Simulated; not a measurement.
# The hydrogen on a lattice site H_F in YF3 (Pnma) at charge 0, part 2 of 2

Aim: the structure, spin and electronic states of H_F in YF3 (Pnma) with charge 0. The model is a cell of 64 host atoms with 1 F taken out and 1 H put in.

Plane-wave PAW DFT, PBEsol; relaxation and single points of a defect supercell.

So far: Starting point; Relaxing the atoms, PBEsol.

## (3) Levels and charges at this geometry

Level of this step: plane-wave PAW DFT, PBEsol; single point of a neutral defect supercell on the structure relaxed with PBEsol.

Defect states can disperse in a cell of this size, so the energy is taken again at a 2×2×2 shifted mesh, on the relaxed structure. This run also reports how far each state near the gap is spread.

The sampling is now a 2×2×2 shifted mesh.

q0.point/input.yaml reads:

```yaml
crystal:
  checkpoint: "../q0.relax.run"
  host: checkpoint
basis:
  ecutwfc: 420
  xc_grid: 2
hamiltonian:
  xc: pbesol
kpoints:
  mp_grid: { grid: [2, 2, 2], shift: [0.5, 0.5, 0.5] }
scf:
  occupations: { method: fermi_dirac, width: 0.01 }
  max_iter: 100
output:
  forces: true
  eigenvalues: true
  charged_corrections:
    epsilon: [2.82, 2.74, 2.68]
    static_epsilon: [10.04, 9.91, 15.72]
    defect_position: [0.363448, 0.386552, 0.544726]
  eigenstates: { localisation: true }
  populations: true
  band_densities: [{ bands: [v1, v1] }, { bands: [c1, c1] }]
  write_density: true
  write_potential: true
  volumetric_format: npy
checkpoint:
  read: "../q0.relax.run"
  write: "../q0.point.run"
  compress: false
  write_wavefunctions: false
  write_every: 100000
```

Run with:

```
$ dft run input.yaml --threads 4 --pin off --max-ram 7536MiB --backend cpu --events-out ev --progress --plain --runs-dir out
```

Numbers of over 12 decimals in the logs are rounded to 6 here.

The program printed:

```text
[...]
crystal.checkpoint: the structure is that of <dir>, a `relax` run, at its step 5: its result, under pbesol at a charge of 0 e; 64 atoms read, 0 with a starting moment; crystal.structure_sha256 for this input is
[...]
Crystal: 64 atoms, lattice volume = 756.720 Å³
Basis set: ecut = 420 eV, 14795 PW (Γ), exchange–correlation on 128×128×120 points (8 copies of the dense FFT grid, shifted against one another)
Bands: 317, of which v1, the nominal top of the filled ones, is band 253 counted from 1 (252 counted from 0)
Symmetry: 1 space group operations
[...]
k-points: 4 of 8 (time reversal used)
[...]
Stability of the state it starts from, as read at its close in the unpolarized treatment: not read negative (Ritz values of 1 − χ₀K, real part plus size of imaginary part, from 1.1 to 1.7, by its mixing steps under no symmetry)
[...]
iter 1 solved again at ethr=3.81e-8 eV; its pass at ethr=3.10e-3 eV (dr2=1.93e-4 eV) is discarded
[...]
SCF iter   3: F=-98487.167595 eV  HF=-98487.167595 eV  |F-HF|=4.94e-8  |Δ(HF+E_count)|=   3.71e-7  Δρ=4.40e-6  dr2=5.50e-8  ethr=1.98e-11  ⟨swp⟩=9.0  Hψ=7090  notcnv=0
SCF 1 converged in 3 iterations: F = -98487.167595 eV  dr2 = 5.50e-8
[...]
SCF converged after 3 iterations
Free energy (F): -98487.167595 eV
[...]
Internal energy: -98487.167595 eV  (E = F + TS)
E sigma→0 (E₀):  -98487.167595 eV
Fermi energy:    10.278926 eV
[...]
--- Forces (eV/Å), atoms counted from 1 ---
  atom   1  Y      0.00759865     0.00082235    -0.00202940
  atom   2  Y     -0.00869522    -0.00009175    -0.00223559
  [... 2 atoms left out ...]
  atom   5  Y     -0.00254269    -0.00004328     0.00888276
  [... 5 atoms left out ...]
  atom  11  F     -0.00152502    -0.00181078    -0.00056105
  [... 3 atoms left out ...]
  atom  15  F     -0.00131687     0.00120623    -0.00233353
  [... 12 atoms left out ...]
  atom  28  F     -0.00162927     0.00165441     0.00021775
  [... 2 atoms left out ...]
  atom  31  F     -0.00010783    -0.00165391     0.00029170
  [... 5 atoms left out ...]
  atom  37  Y     -0.00574164     0.00099702    -0.00780296
  [... 3 atoms left out ...]
  atom  41  F     -0.00194769    -0.00263297    -0.00141337
  [... 9 atoms left out ...]
  atom  51  H      0.00758653     0.00025780    -0.00188251
  [... 6 atoms left out ...]
  atom  58  F     -0.00261014     0.00313326    -0.00045762
  [... 6 atoms left out ...]
  max |Σ_I F_I| component: 1.81e-5 eV/Å
--- Band table (eV) ---
[...]
[... further k-points left out ...]
--- Löwdin populations: 64 sites ---
  site symbol       q [e]
     0      Y      9.6958
     1      Y      9.6271
  [... 2 atoms left out ...]
     4      Y      9.6785
  [... 5 atoms left out ...]
    10      F      7.4201
  [... 3 atoms left out ...]
    14      F      7.4169
  [... 12 atoms left out ...]
    27      F      7.4201
  [... 2 atoms left out ...]
    30      F      7.4169
  [... 5 atoms left out ...]
    36      Y      9.6856
  [... 3 atoms left out ...]
    40      F      7.4191
  [... 9 atoms left out ...]
    50      H      1.3065
  [... 6 atoms left out ...]
    57      F      7.4190
  [... 6 atoms left out ...]
  spilling = 0.002690 (of n_electrons = 506.000000)
--- Band densities, each state counted as filled ---
  window                                       electrons  max residual (eV)  cut levels
  bands: [v1, v1]                               2.000000            8.0e-10           0
  bands: [c1, c1]                               2.000000             1.1e-4           0
```

The job ended after 64 s (4 threads of Arm Neoverse V1, shared host; peak memory 4.2 GiB).

The column dr2 measures how far the density is from self-consistency, as an energy; F and HF (Harris–Foulkes) agree once it is small.

Under PBEsol at a 2×2×2 shifted mesh the largest force component on this structure is 0.02 eV/Å.

From eigenstates.tsv, first k-point; energies on the run's zero. The participation number counts the atoms that a state is spread over, of 64; bands count from 0.

| spin | band | energy (eV) | occupation | participation | largest share on | share |
| --- | --- | --- | --- | --- | --- | --- |
| both | 247 | 5.353 | 2.00 | 26.1 | F64 | 0.08 |
| both | 248 | 5.371 | 2.00 | 18.0 | F19 | 0.16 |
| both | 249 | 5.388 | 2.00 | 26.9 | F23 | 0.08 |
| both | 250 | 5.395 | 2.00 | 24.4 | F20 | 0.09 |
| both | 251 | 5.407 | 2.00 | 30.2 | F56 | 0.06 |
| both | 252 | 7.497 | 2.00 | 2.0 | H51 | 0.70 |
| both | 253 | 13.067 | 0.00 | 9.3 | Y5 | 0.20 |
| both | 254 | 13.364 | 0.00 | 12.2 | Y37 | 0.24 |
| both | 255 | 13.482 | 0.00 | 25.7 | Y3 | 0.09 |
| both | 256 | 13.534 | 0.00 | 22.8 | Y38 | 0.09 |
| both | 257 | 13.554 | 0.00 | 30.6 | Y36 | 0.09 |

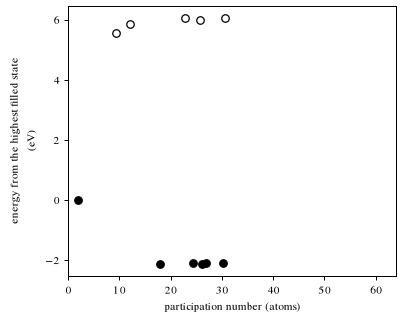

States next to the filling edge at the first k-point: energy against spread. Filled marks are occupied, open marks empty.

Under PBEsol at the first k-point of a 2×2×2 shifted mesh, the highest filled state is spread over 2 of 64 atoms, and the lowest empty one, 5.57 eV above it, is spread over 9 of 64 atoms.

Löwdin populations of the atoms near the centre, and their excess over far atoms of the same element, which can also hold differences between inequivalent host sites (the log counts sites from 0):

| atom | distance from the centre (Å) | electrons | excess |
| --- | --- | --- | --- |
| H51 | 0.02 | 1.306 | - |
| Y37 | 2.27 | 9.686 | 0.059 |
| Y1 | 2.28 | 9.696 | 0.069 |
| Y5 | 2.50 | 9.679 | 0.052 |
| F15 | 2.55 | 7.417 | -0.013 |
| F31 | 2.56 | 7.417 | -0.013 |
| F58 | 2.73 | 7.419 | -0.010 |
| F41 | 2.74 | 7.419 | -0.010 |

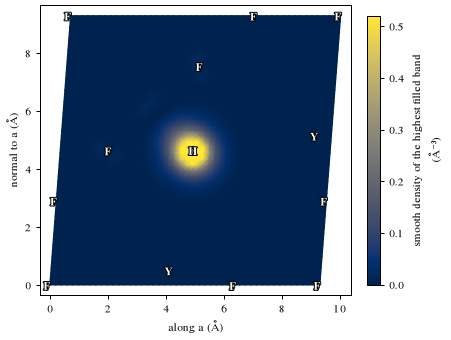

Smooth density of the highest filled band in the ab plane at fractional z = 0.545, through the centre, with atoms of Y and F and H within 0.45 Å of it.

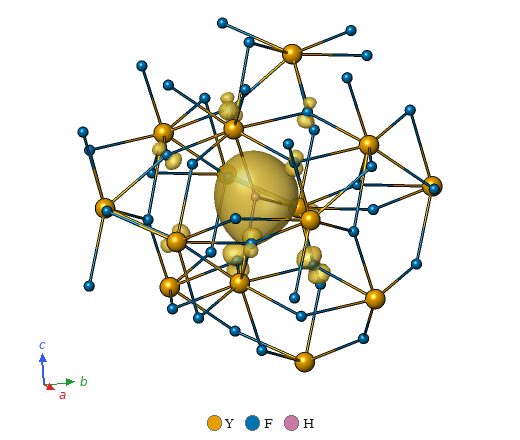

Surface of smooth density of the highest filled band = 0.043 Å⁻³, which holds about 70 % of the integral of its size. Atoms within 5.5 Å of the centre are drawn.

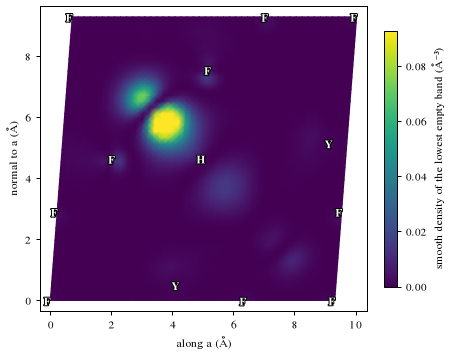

Smooth density of the lowest empty band in the ab plane at fractional z = 0.545, through the centre, with atoms of Y and F and H within 0.45 Å of it.

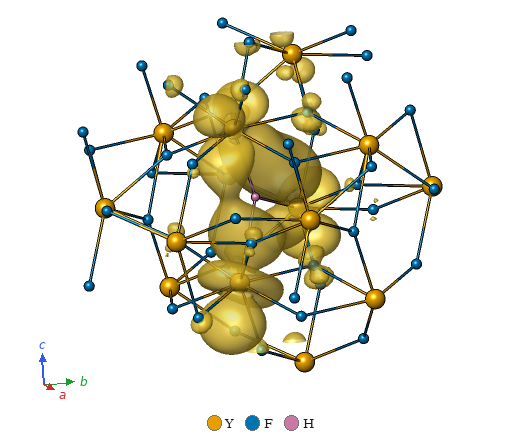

Surface of smooth density of the lowest empty band = 0.013 Å⁻³, which holds about 70 % of the integral of its size. Atoms within 5.5 Å of the centre are drawn.

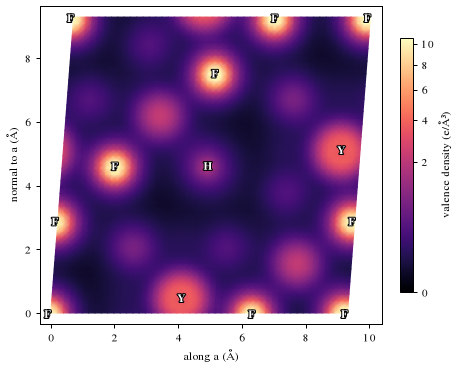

Valence density in the ab plane at fractional z = 0.545, through the centre, with atoms of Y and F and H within 0.45 Å of it. It is the smooth field of the valence electrons, not physical close to the nuclei. The colour scale is stretched toward low values.

## (4) Summary of results

```
charge                                                                 : 0
total moment                                                           : none, the run has no spin polarisation
energy gained in the first finished relaxation of this state as set up : 0.65 eV, from the randomly displaced start
largest displacement from the ideal sites                              : 0.02 Å
neighbours of H51                                                      : Y 2.27, Y 2.29, Y 2.50, F 2.54, F 2.54, F 2.75, F 2.75, F 2.76, F 2.76, F 2.80, F 2.81 Å
move of H51 off its site                                               : 0.01 Å
highest filled state at the first k-point                              : spread over 2 of 64 atoms
lowest empty state at the first k-point                                : 5.57 eV above it, spread over 9 of 64 atoms
```

What this shows: At charge 0 the cell relaxes by 0.65 eV from its start (a figure that depends in part on that start) in its first finished relaxation; after the last one (PBEsol) atoms stand up to 0.02 Å from the ideal sites; at the first k-point the highest filled state is spread over 2 of 64 atoms and the lowest empty one lies 5.57 eV above it. place-levels (PBEsol) holds charge 0 at 0 μB, and puts (+1/0) at 2.04 eV and (0/−1) at 7.45 eV above the valence top, with a gap of 7.89 eV. The energy fell by 0.654 eV from the randomly displaced start; against the sites as typed, F15 ends farthest off, by 0.02 Å, once the mean shift is taken out. Limits: the images are only 8.7 Å apart; PBEsol makes the gap too small and tends to spread out bound carriers.

[Logs are printed without paths, hosts, clocks, repeated set-up lines and the standing remarks that a program may print on its own settings, such as how far it seeks lower states.]

[Hosts, paths, dates, database ids (printed as entryN), source tags and the programs' standing remarks are cut or masked in the printed files.]

[A defect's name tells the site on which it was built; relaxed atoms can leave that site.]

[For some hosts the program warned that the k-mesh of the response run may be too coarse for force constants and the static dielectric constant; such warnings are not shown here.]
